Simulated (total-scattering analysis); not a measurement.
# Pair function of liquid Pt

Liquid Pt at 2200 K, in a periodic box of 600 atoms; classical molecular dynamics, EAM universal-3 functions (Foiles, Baskes and Daw, Phys. Rev. B 33, 7983 (1986)). The density is 22.84 g/cm³, the mean pressure 40.0 GPa. All curves are averages over 8.0 ps. How it was made: 600 atoms placed at random at 19.1 g/cm³, melted at 2760 K for 8 ps, cooled at 100 K/ps.

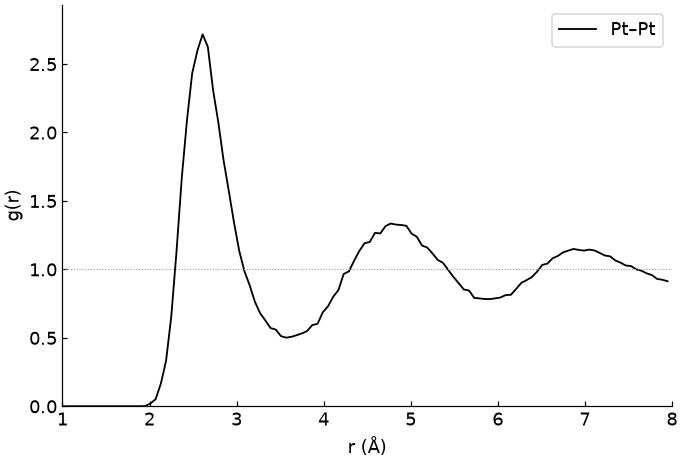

The Pt–Pt curve has its first peak at 2.60 Å and its first minimum at 3.62 Å. Counting up to there gives 13.53 Pt atoms around each Pt. g(r) doesn't fall to zero there (it stays at 0.51), so the count depends somewhat on where the shell is taken to end. Far out g(r) tends to 1, the average density: there is no long-range order.

Values given without a source come from calculations.

Measured cost: 10 s on 1 thread of Arm Neoverse V1, shared host (LAMMPS, dynamics of 14371 steps in all, Pt, 600 atoms).
